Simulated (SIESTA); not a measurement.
**A series of single points on SrB$_{6}$**

System: SrB$_{6}$ (7 atoms in the cell).
Method: Kohn-Sham DFT of a periodic cell, PBEsol, PseudoDojo 0.4 standard, converted to PSML, no spin polarisation (SIESTA 5.4.2).

The 7 runs differ only in the geometry, by an even scaling of the cell at fixed fractional positions. The structure derives from an entry of the Crystallography Open Database.

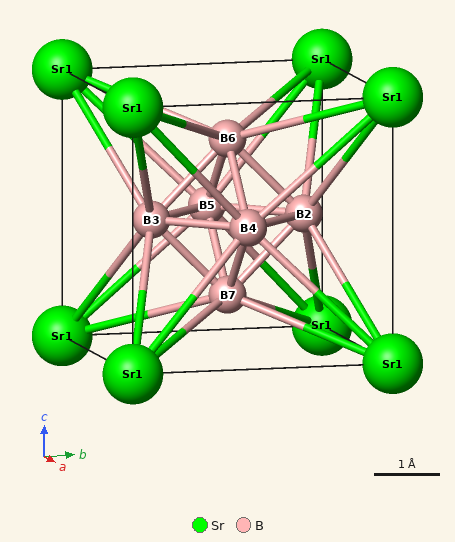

Figure 1. The structure of run 4 (ball-and-stick view of the cell of the calculation, seen slightly off an axis; atoms are numbered from 1 in the order of the input). An atom can appear more than once, as a periodic image.

## Input of run 4
```
SystemName                      SrB6
SystemLabel                     SrB6
NumberOfSpecies                 2
NumberOfAtoms                   7
%block ChemicalSpeciesLabel
  1  38 Sr
  2   5 B
%endblock ChemicalSpeciesLabel

LatticeConstant                 1.0 Ang
%block LatticeVectors
     4.1900000000     0.0000000000     0.0000000000
     0.0000000000     4.1900000000     0.0000000000
     0.0000000000     0.0000000000     4.1900000000
%endblock LatticeVectors
AtomicCoordinatesFormat         Fractional
%block AtomicCoordinatesAndAtomicSpecies
     0.0000000000     0.0000000000     0.0000000000  1  Sr
     0.5000000000     0.7930000000     0.5000000000  2  B
     0.5000000000     0.2070000000     0.5000000000  2  B
     0.7930000000     0.5000000000     0.5000000000  2  B
     0.2070000000     0.5000000000     0.5000000000  2  B
     0.5000000000     0.5000000000     0.7930000000  2  B
     0.5000000000     0.5000000000     0.2070000000  2  B
%endblock AtomicCoordinatesAndAtomicSpecies

%block kgrid.MonkhorstPack
    4   0   0  0.0
    0   4   0  0.0
    0   0   4  0.0
%endblock kgrid.MonkhorstPack
XC.Functional                   GGA
XC.Authors                      PBEsol
PAO.BasisSize                   DZP
PAO.EnergyShift                 0.003 Ry
Mesh.Cutoff                     500 Ry
OccupationFunction              FD
ElectronicTemperature           0.05 eV
MaxSCFIterations                120
SCF.MustConverge                false
SCF.Mixer.Method                Pulay
SCF.Mixer.Weight                0.25
SCF.Mixer.History               8
SCF.DM.Tolerance                5.0e-05
SCF.H.Tolerance                 1.0e-03 eV
WriteForces                     true
Charge.Mulliken                 end
%block PAO.Basis
  Sr 5
  n=4 0 2
    3.897 0.000
  n=5 0 2
    9.500 0.000
  n=4 1 2
    4.631 0.000
  n=5 1 1
    9.500
  n=4 2 1
    7.000
%endblock PAO.Basis
```

Command:
```bash
siesta < SrB6.fdf > SrB6.out 2>&1
```

Run 5 differs from it as follows:
```diff
-     4.1900000000     0.0000000000     0.0000000000
-     0.0000000000     4.1900000000     0.0000000000
-     0.0000000000     0.0000000000     4.1900000000
+     4.2177491531     0.0000000000     0.0000000000
+     0.0000000000     4.2177491531     0.0000000000
+     0.0000000000     0.0000000000     4.2177491531
```

## Results, with one run withheld

```tsv
run	volume per atom (Å³)	free energy per atom, from the lowest run given (meV)	pressure (GPa)	gap on the mesh (eV)
1	9.878	45.48	16.57	0.04
2	10.088	26.55	12.34	0.00
3	10.298	13.00	8.40	0.02
4	10.509	4.31	4.88	0.05
5	10.719	?	?	?
6	10.929	0.00	−1.42	0.11
7	11.139	3.71	−4.18	0.14
```

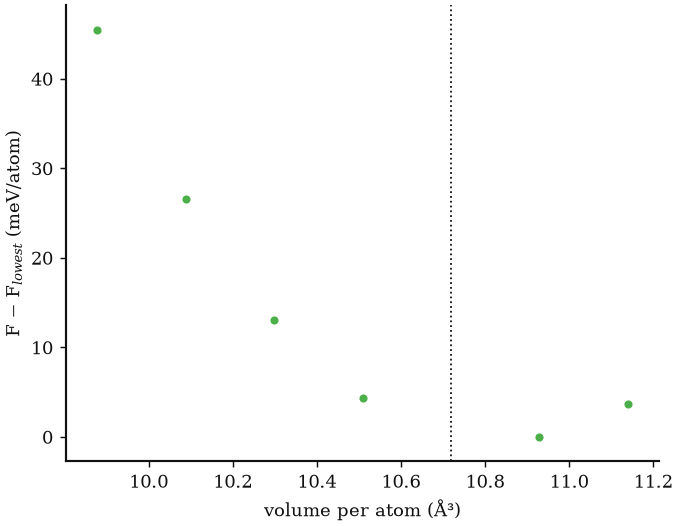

Figure 2. Free energy per atom of the runs given; the dotted line marks run 5.

Fit the runs given and predict run 5.

A cubic polynomial in V^(−2/3) (the Birch–Murnaghan form), fitted to the 6 runs given, misses them by at most 0.02 meV per atom. With x = V^(−2/3) − 0.20911 Å⁻², it reads F = 5.974 + 2664.8 x + 2.7555e+05 x² − 3.6084e+05 x³ (meV per atom). At run 5 it gives 0.10 meV per atom, and the run itself gives 0.09. The slope of the fit gives a pressure −dF/dV of 1.58 GPa there, and the run prints 1.61 GPa. The fit has its minimum at 10.828 Å³ per atom, where V d²F/dV² gives 154 GPa. Cell shape and fractional positions are held, so this is the stiffness under even scaling; the relaxed bulk modulus wasn't computed. The gap on the mesh lies between 0.00 eV (run 2) and 0.14 eV (run 7); run 5 has 0.08 eV. These are gaps of this functional on this mesh, which can miss the band edges; they aren't the measured gap.

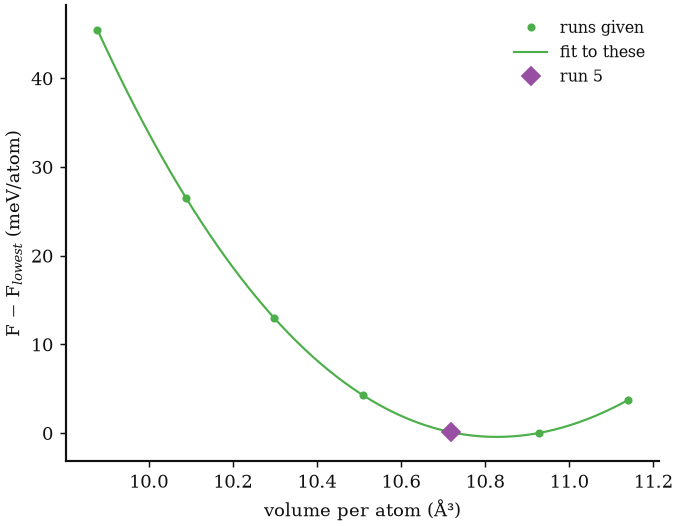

Figure 3. The fit and the withheld run.

## Some lines of the output (run 5)
```
[...]
outcell: Cell volume (Ang**3)        :     75.0313
stepf: Fermi-Dirac step function
siesta: Etot    =     -1407.989910
siesta: FreeEng =     -1407.989910
        iscf     Eharris(eV)        E_KS(eV)     FreeEng(eV)     dDmax    Ef(eV) dHmax(eV)
siesta: E_KS(eV) =            -1411.6063
siesta: E_KS - E_eggbox =     -1411.6063
siesta: Etot    =     -1411.606282
siesta: FreeEng =     -1411.612558
siesta:         Fermi =      -7.899223
siesta: Cell volume =         75.031260 Ang**3
    Orbital volume contribution        =           7.935052 eV
```

Notes: Points of doubt noted for this run: mulliken charges of long orbitals. With a small basis of atomic orbitals these values can differ much from converged plane-wave results.

Cost: 7 timed runs behind this (PBEsol single point; inputs of 7 atoms) took 2.8 to 4.1 min of wall time each (median 3.3 min), on one thread of Arm Neoverse V1. Launch command of the longest: `siesta SrB6.fdf > SrB6.out 2>&1`. The hosts were shared with other jobs.
